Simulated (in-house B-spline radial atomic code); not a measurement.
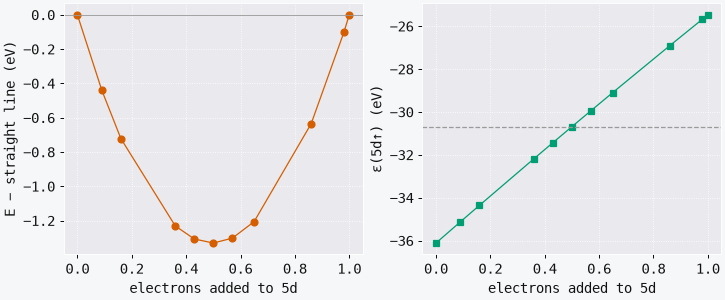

All numbers are computed, not measured: scalar-relativistic (spin-free one-electron X2C) BHandHLYP, spin-polarised, spherical fractional occupations, Fermi nucleus, basis-set limit (an in-house B-spline radial code). The occupation of the 5d shell is varied from Re³⁺ ([Xe] 4f14 5d4 (high spin)) to Re²⁺ ([Xe] 4f14 5d5 (high spin)), with spherical fractional occupations. The plot shows the total energy less the straight line between the end points, and the eigenvalue of 5d↑ (the dashed line is minus the energy to take the whole electron out).

### Is the energy convex or concave in the occupation, and by how much?

The curve is convex (below the straight line), with the largest deviation among the points computed, −1.33 eV, at 0.5. The end points differ by 30.7 eV, the energy to take the electron out. The eigenvalue, which is the slope of the energy (Janak's theorem), moves from −36.1 eV at 0 to −25.5 eV at 1; for a straight line it would stay constant, and a parabola would sag by an eighth of this change, scaled to a whole electron, 1.33 eV. Convexity is the mark of the delocalisation error, which puts fractional charges too low; for p, d and f shells the spherical spreading of the fraction adds to it. Exact exchange at spherical fractional occupations leaves self-interaction in partly filled shells, which adds to the curvature.

Timing: 11 timed runs behind this took 0.32 to 0.68 s of wall time each (median 0.35 s), on one thread (processor not recorded).
